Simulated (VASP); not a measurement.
# VSe2 with PBEsol + U: from relaxation to properties, part 9 of 15

What structure does VSe2 take at this level, and what are its properties? The start is a computed cell from the Materials Project.

VASP 6.6.1, plane waves and PAW; the level of theory is named at each step.

Still holding for the runs below: The magnetic order comes from the search above, where another run lay slightly lower; longer or canted patterns were not tried. The cell is doubled for it, so bands and modes from the zone boundary of the chemical cell fold onto Γ and the labels are those of the larger cell.

So far, largest spin moment in the PAW sphere (μB): step 2 (magnetic order: ferromagnetic) 1.42; step 3 (magnetic order: antiferromagnetic, q = (0, 0, 1/2)) 1.42; step 4 (magnetic order: antiferromagnetic, q = (1/2, 1/2, 1/2)) 1.42; step 5 (magnetic order: antiferromagnetic, q = (1/2, 1/2, 0)) 1.43; step 7 (full relaxation (PBEsol + U)) 1.46.

## 11. Total and projected DOS (PBEsol + U)

Level of this step: PBEsol, DFT+U (V d 5 eV), spin-polarised from an antiferromagnetic start; plane waves and PAW (V_sv, Se) (VASP).

A density of states needs more k-points than a total energy; ISMEAR = -5 takes tetrahedra, and LORBIT projects the states on the PAW spheres. The mesh is finer than in the run before.

Input file INCAR:

```
SYSTEM = VSe2
PREC = Accurate
ENCUT = 400
EDIFF = 1E-06
NELM = 100
ISMEAR = -5
SIGMA = 0.05
LREAL = .FALSE.
ALGO = Normal
GGA = PS
NBANDS = 44
ISPIN = 2
MAGMOM = 1.456 -1.456 0.068 -0.068 -0.068 0.068
LDAU = .TRUE.
LDAUTYPE = 2
LDAUL = 2 -1
LDAUU = 5 0
LDAUJ = 0 0
LDAUPRINT = 1
LASPH = .TRUE.
LMAXMIX = 4
LORBIT = 11
LWAVE = .FALSE.
LCHARG = .FALSE.
KPAR = 8
NEDOS = 2001
```

Input file POSCAR:

```
VSe2
1.0
    6.9527219935     -0.0716169525      0.0353403117
    1.7071694482      2.9569042215      0.0000000000
    3.5080823158     -0.0541227883      6.1908409255
V Se
2 4
Direct
    0.0000000000      0.0000000000      0.0000000000
    0.5000000000      0.0000000000      0.0000000000
    0.7951114579      0.3302464100      0.7492842642
    0.2951114579      0.3302464100      0.7492842642
    0.7048885421      0.6697535900      0.2507157358
    0.2048885421      0.6697535900      0.2507157358
```

Input file KPOINTS:

```
Automatic mesh
0
Gamma
13 13 13
0 0 0
```

The projector-augmented-wave data sets are V_sv and Se (PBE family, release 64).

Run with:

```console
> mpirun -np 8 vasp_std
```

The program printed:

```text
[... set-up lines as in an earlier step ...]
 entering main loop
       N       E                     dE             d eps       ncg     rms          rms(c)
DAV:   1     0.421563937966E+03    0.42156E+03   -0.21086E+04115968   0.890E+02
DAV:   2    -0.785576214806E+01   -0.42942E+03   -0.40430E+03113508   0.283E+02
DAV:   3    -0.365271407008E+02   -0.28671E+02   -0.28137E+02126848   0.733E+01
DAV:   4    -0.369758741965E+02   -0.44873E+00   -0.44800E+00122904   0.921E+00
DAV:   5    -0.369788862401E+02   -0.30120E-02   -0.30127E-02123040   0.882E-01    0.282E+01
DAV:   6    -0.410167048492E+02   -0.40378E+01   -0.38702E+01113144   0.495E+01    0.389E+01
DAV:   7    -0.303807051921E+02    0.10636E+02   -0.60294E+01117904   0.545E+01    0.122E+01
DAV:   8    -0.293112636842E+02    0.10694E+01   -0.54943E+00113100   0.101E+01    0.513E+00
DAV:   9    -0.296982649266E+02   -0.38700E+00   -0.25108E+00120848   0.468E+00    0.327E+00
DAV:  10    -0.299002201049E+02   -0.20196E+00   -0.31886E-01114612   0.287E+00    0.201E+00
DAV:  11    -0.300135265707E+02   -0.11331E+00   -0.81194E-02116352   0.179E+00    0.906E-01
DAV:  12    -0.300490184094E+02   -0.35492E-01   -0.27877E-02126440   0.877E-01    0.583E-01
DAV:  13    -0.300647698422E+02   -0.15751E-01   -0.14442E-02122660   0.610E-01    0.389E-01
DAV:  14    -0.300738076797E+02   -0.90378E-02   -0.16772E-02128812   0.706E-01    0.243E-01
DAV:  15    -0.300757675884E+02   -0.19599E-02   -0.25017E-03112636   0.289E-01    0.131E-01
DAV:  16    -0.300772291613E+02   -0.14616E-02   -0.23151E-03124772   0.272E-01    0.136E-01
DAV:  17    -0.300782300872E+02   -0.10009E-02   -0.10223E-03116200   0.193E-01    0.113E-01
DAV:  18    -0.300788660999E+02   -0.63601E-03   -0.78049E-04122852   0.139E-01    0.101E-01
DAV:  19    -0.300801766338E+02   -0.13105E-02   -0.42801E-03123912   0.345E-01    0.777E-02
DAV:  20    -0.300814719789E+02   -0.12953E-02   -0.12544E-02120140   0.584E-01    0.696E-02
DAV:  21    -0.300819759120E+02   -0.50393E-03   -0.18493E-03126244   0.198E-01    0.381E-02
DAV:  22    -0.300820964548E+02   -0.12054E-03   -0.38683E-04121852   0.998E-02    0.267E-02
DAV:  23    -0.300821328481E+02   -0.36393E-04   -0.13977E-04129156   0.578E-02    0.204E-02
DAV:  24    -0.300821566369E+02   -0.23789E-04   -0.18295E-04133368   0.788E-02    0.151E-02
DAV:  25    -0.300821675379E+02   -0.10901E-04   -0.35226E-05116720   0.301E-02    0.837E-03
DAV:  26    -0.300821688340E+02   -0.12961E-05   -0.17444E-05121816   0.244E-02    0.498E-03
DAV:  27    -0.300821653864E+02    0.34476E-05   -0.40128E-05129912   0.380E-02    0.384E-03
DAV:  28    -0.300821665306E+02   -0.11441E-05   -0.28131E-06102988   0.108E-02    0.156E-03
DAV:  29    -0.300821666710E+02   -0.14040E-06   -0.23110E-06 58540   0.822E-03
   1 F= -.30082167E+02 E0= -.30082167E+02  d E =0.000000E+00  mag=    -0.0000
 -----------------------------------------------------------------------------
|                                                                             |
|           W    W    AA    RRRRR   N    N  II  N    N   GGGG   !!!           |
|           W    W   A  A   R    R  NN   N  II  NN   N  G    G  !!!           |
|           W    W  A    A  R    R  N N  N  II  N N  N  G       !!!           |
|           W WW W  AAAAAA  RRRRR   N  N N  II  N  N N  G  GGG   !            |
|           WW  WW  A    A  R   R   N   NN  II  N   NN  G    G                |
|           W    W  A    A  R    R  N    N  II  N    N   GGGG   !!!           |
|                                                                             |
|     Tetrahedron method does not include variations of the Fermi             |
|     occupations, so forces and stress will be inaccurate. We suggest        |
|     using a different smearing scheme ISMEAR = 1 or 2 for metals in         |
|     relaxations.                                                            |
|                                                                             |
 -----------------------------------------------------------------------------
```

The job ended after 10 min (8 MPI ranks of Intel Xeon 6975P-C (Granite Rapids), shared host; peak memory 21 GiB).

From OUTCAR (step 11):

```text
   k-points           NKPTS =    595   k-points in BZ     NKDIM =    595   number of bands    NBANDS=     44

   NELECT =      50.0000    total number of electrons

atom =   1  type =  1  l = 2

 onsite density matrix

spin component  1

  0.3616 -0.0708  0.1935 -0.0043 -0.0777
 -0.0708  0.3694 -0.0651 -0.0355 -0.0861
  0.1935 -0.0651  0.7430  0.1127 -0.1117
 -0.0043 -0.0355  0.1127  0.4105 -0.0708
 -0.0777 -0.0861 -0.1117 -0.0708  0.2718

spin component  2

  0.1284 -0.0003 -0.0121 -0.0958 -0.0013
 -0.0003  0.2183 -0.0020  0.0171 -0.0962
 -0.0121 -0.0020  0.0455  0.0034  0.0070
 -0.0958  0.0171  0.0034  0.1985 -0.0003
 -0.0013 -0.0962  0.0070 -0.0003  0.1270

 occupancies and eigenvectors

  o =  0.0405  v =  0.0000  0.0000  0.0000  0.0000  0.0000 -0.3308  0.1113 -0.8969 -0.1929  0.1910      0.0000  0.0000  0.0000  0.0000  0.0000  0.0000  0.0000  0.0000  0.0000  0.0000
  o =  0.0631  v =  0.0000  0.0000  0.0000  0.0000  0.0000  0.6131 -0.2767 -0.4389  0.4793 -0.3540      0.0000  0.0000  0.0000  0.0000  0.0000  0.0000  0.0000  0.0000  0.0000  0.0000
  o =  0.0682  v =  0.0000  0.0000  0.0000  0.0000  0.0000  0.4283  0.4469 -0.0000  0.2580  0.7418      0.0000  0.0000  0.0000  0.0000  0.0000  0.0000  0.0000  0.0000  0.0000  0.0000
  o =  0.1471  v =  0.4232  0.4612 -0.0000  0.2663  0.7330  0.0000  0.0000  0.0000  0.0000  0.0000      0.0000  0.0000  0.0000  0.0000  0.0000  0.0000  0.0000  0.0000  0.0000  0.0000
  o =  0.2597  v =  0.0000  0.0000  0.0000  0.0000  0.0000  0.5145  0.4013 -0.0537 -0.6951 -0.2971      0.0000  0.0000  0.0000  0.0000  0.0000  0.0000  0.0000  0.0000  0.0000  0.0000
  o =  0.2862  v =  0.0000  0.0000  0.0000  0.0000  0.0000 -0.2580  0.7418 -0.0000  0.4283 -0.4469      0.0000  0.0000  0.0000  0.0000  0.0000  0.0000  0.0000  0.0000  0.0000  0.0000
  o =  0.2892  v =  0.7342 -0.1114 -0.4813  0.1930 -0.4239  0.0000  0.0000  0.0000  0.0000  0.0000      0.0000  0.0000  0.0000  0.0000  0.0000  0.0000  0.0000  0.0000  0.0000  0.0000
  o =  0.3985  v =  0.2824  0.4673  0.1416 -0.8094 -0.1631  0.0000  0.0000  0.0000  0.0000  0.0000      0.0000  0.0000  0.0000  0.0000  0.0000  0.0000  0.0000  0.0000  0.0000  0.0000
  o =  0.4288  v =  0.2663 -0.7330 -0.0000 -0.4232  0.4612  0.0000  0.0000  0.0000  0.0000  0.0000      0.0000  0.0000  0.0000  0.0000  0.0000  0.0000  0.0000  0.0000  0.0000  0.0000
  o =  0.8927  v = -0.3623  0.1385 -0.8650 -0.2399  0.2092  0.0000  0.0000  0.0000  0.0000  0.0000      0.0000  0.0000  0.0000  0.0000  0.0000  0.0000  0.0000  0.0000  0.0000  0.0000

atom =   2  type =  1  l = 2

 onsite density matrix

spin component  1

spin component  2

 occupancies and eigenvectors

  o =  0.0405  v = -0.3308  0.1113 -0.8969 -0.1929  0.1910  0.0000  0.0000  0.0000  0.0000  0.0000      0.0000  0.0000  0.0000  0.0000  0.0000  0.0000  0.0000  0.0000  0.0000  0.0000
  o =  0.0631  v =  0.6131 -0.2767 -0.4389  0.4793 -0.3540  0.0000  0.0000  0.0000  0.0000  0.0000      0.0000  0.0000  0.0000  0.0000  0.0000  0.0000  0.0000  0.0000  0.0000  0.0000
  o =  0.0682  v =  0.4283  0.4469 -0.0000  0.2580  0.7418  0.0000  0.0000  0.0000  0.0000  0.0000      0.0000  0.0000  0.0000  0.0000  0.0000  0.0000  0.0000  0.0000  0.0000  0.0000
  o =  0.1471  v =  0.0000  0.0000  0.0000  0.0000  0.0000  0.4232  0.4612 -0.0000  0.2663  0.7330      0.0000  0.0000  0.0000  0.0000  0.0000  0.0000  0.0000  0.0000  0.0000  0.0000
  o =  0.2597  v =  0.5145  0.4013 -0.0537 -0.6951 -0.2971  0.0000  0.0000  0.0000  0.0000  0.0000      0.0000  0.0000  0.0000  0.0000  0.0000  0.0000  0.0000  0.0000  0.0000  0.0000
  o =  0.2862  v = -0.2580  0.7418 -0.0000  0.4283 -0.4469  0.0000  0.0000  0.0000  0.0000  0.0000      0.0000  0.0000  0.0000  0.0000  0.0000  0.0000  0.0000  0.0000  0.0000  0.0000
  o =  0.2892  v =  0.0000  0.0000  0.0000  0.0000  0.0000  0.7342 -0.1114 -0.4813  0.1930 -0.4239      0.0000  0.0000  0.0000  0.0000  0.0000  0.0000  0.0000  0.0000  0.0000  0.0000
  o =  0.3985  v =  0.0000  0.0000  0.0000  0.0000  0.0000  0.2824  0.4673  0.1416 -0.8094 -0.1631      0.0000  0.0000  0.0000  0.0000  0.0000  0.0000  0.0000  0.0000  0.0000  0.0000
  o =  0.4288  v =  0.0000  0.0000  0.0000  0.0000  0.0000  0.2663 -0.7330 -0.0000 -0.4232  0.4612      0.0000  0.0000  0.0000  0.0000  0.0000  0.0000  0.0000  0.0000  0.0000  0.0000
  o =  0.8927  v =  0.0000  0.0000  0.0000  0.0000  0.0000 -0.3623  0.1385 -0.8650 -0.2399  0.2092      0.0000  0.0000  0.0000  0.0000  0.0000  0.0000  0.0000  0.0000  0.0000  0.0000

 E-fermi :   4.6480

 spin component 1
 k-point     1 :       0.0000    0.0000    0.0000
  band No.  band energies     occupation
    ...
     20       2.9541      1.00000
     21       3.1909      1.00000
     22       3.8397      1.00000
     23       3.9725      1.00000
     24       4.5552      1.00000
     25       5.2061      0.00000
     26       5.2559      0.00000
     27       5.4406      0.00000
     28       5.9478      0.00000
     29       6.3121      0.00000
    ...

 k-point     2 :       0.0769    0.0000   -0.0000
  band No.  band energies     occupation
    ...
     20       2.8898      1.00000
     21       3.1336      1.00000
     22       3.8304      1.00000
     23       3.9920      1.00000
     24       4.5347      1.00000
     25       5.0772     -0.05130
     26       5.1234      0.00000
     27       5.5290      0.00000
     28       5.9733      0.00000
     29       6.3490      0.00000
    ...

  Total        0.0107097      0.0260967      0.0922519      0.0133255     -0.0018815      0.0037558
  in kB        0.1344089      0.3275184      1.1577778      0.1672377     -0.0236133      0.0471362
  external PRESSURE =       0.5399017 kB  Pullay stress =       0.0000000 kB

 POSITION                                       TOTAL-FORCE (eV/Angst)
 -----------------------------------------------------------------------------------
      0.00000      0.00000      0.00000        -0.000000     -0.000000     -0.000000
      3.47636     -0.03581      0.01767         0.000000     -0.000000     -0.000000
      8.72053      0.87901      4.66680         0.007362     -0.004250     -0.009347
      5.24417      0.91482      4.64913         0.007362     -0.004250     -0.009347
      6.92381      1.91635      1.57705        -0.007362      0.004250      0.009347
      3.44745      1.95215      1.55938        -0.007362      0.004250      0.009347
 -----------------------------------------------------------------------------------
    total drift:                                0.000000      0.000000      0.000000

  FREE ENERGIE OF THE ION-ELECTRON SYSTEM (eV)
  ---------------------------------------------------
  free  energy   TOTEN  =       -30.0821666710 eV

  energy  without entropy=      -30.0821666710  energy(sigma->0) =      -30.08216667

 magnetization (x)
# of ion       s       p       d       tot
------------------------------------------
    1        0.013   0.012   1.433   1.459
    2       -0.013  -0.012  -1.433  -1.459
    3        0.002   0.069  -0.002   0.068
    4       -0.002  -0.069   0.002  -0.068
    5       -0.002  -0.069   0.002  -0.068
    6        0.002   0.069  -0.002   0.068
--------------------------------------------------
tot          0.000   0.000  -0.000  -0.000

[... 6 parts as in an earlier step ...]

[... 10 further parts left out ...]
```

With tetrahedra the forces and stress of a metal are not exact derivatives of the energy.

This step gave:

- SCF cycles: 29
- irreducible k-points: 595
- Fermi energy: 4.648 eV
- pressure: 0.05399 GPa
- DOS at the Fermi level: 0.9191 states/eV/cell

The density of states has structure finer than the step of the table below, so its rows give means over 1 eV, whole bins alone (the curve runs from -12 to 1.92 eV). Peaks (eV: height): total -4.4: 7.29, -2.6: 9.19, 0.5: 7.66, 1.7: 7.16; V d -2.6: 3.44, 0.5: 5.84, 0.9: 2.96, 1.7: 4.60; Se p -4.4: 2.49, -3.7: 1.35, -2.6: 2.86, -1.9: 2.96; V p -4.4: 0.185, -3.1: 0.11, -2.2: 0.126, -1.5: 0.191; V s -4.8: 0.255, -2.4: 0.086, 0.5: 0.0652, 1.6: 0.0402.

States under -12.0 eV and over 1.9 eV are left out; both spin channels agree and are summed. Density of states against energy, zero at the Fermi level; means over each step; values in states/eV/cell:

```csv
energy (eV),total,V d,Se p,V p,V s,Se s,Se d
-7,0,0,0,0,0,0,0
-6,0.121,0.0186,0.0350,2.6e-4,0.00784,0.00141,3.5e-4
-5,3.50,0.388,1.13,0.0460,0.181,0.0532,0.0144
-4,4.89,0.839,1.57,0.109,0.116,0.102,0.0266
-3,5.70,1.55,1.93,0.0875,0.0546,0.0600,0.0388
-2,7.25,1.83,2.73,0.137,0.0544,0.0816,0.0461
-1,3.76,0.767,1.58,0.102,0.0141,0.0389,0.0223
0,2.18,1.05,0.575,0.0260,0.0104,0.0124,0.0158
1,2.96,1.99,0.403,0.0183,0.0127,0.0150,0.0260
```

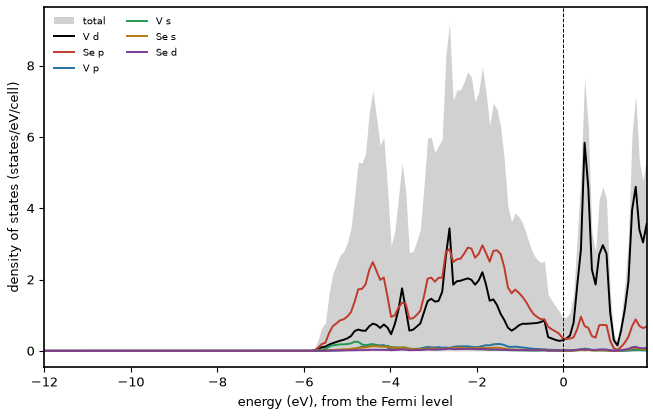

Density of states, plotted against energy.

The finer mesh and the other smearing move the Fermi level by +0.04 eV from the 9×9×9 run, a small shift, which tests the Fermi level alone. Of the states within 0.3 eV of the Fermi level, the largest shares in the PAW spheres are Se p 37 % and V d 34 %. The rest lies in smaller channels or between the spheres.

(Part 9 of 15 ends here.)

[Lines on the potential files, build, host, timing and source positions are cut from VASP's logs without a mark.]

[Logs are printed without paths, hosts, clocks, repeated set-up lines and the standing remarks that a program may print on its own settings, such as how far it seeks lower states.]

[Hosts, paths, dates, database ids (printed as entryN), source tags and the programs' standing remarks are cut or masked in the printed files.]

[A measured line is paired with the nearest computed mode of its activity, which favours agreement.]

[In band tables of VASP the shares of atoms and orbitals are scaled to a sum of 1 inside the atoms' spheres.]
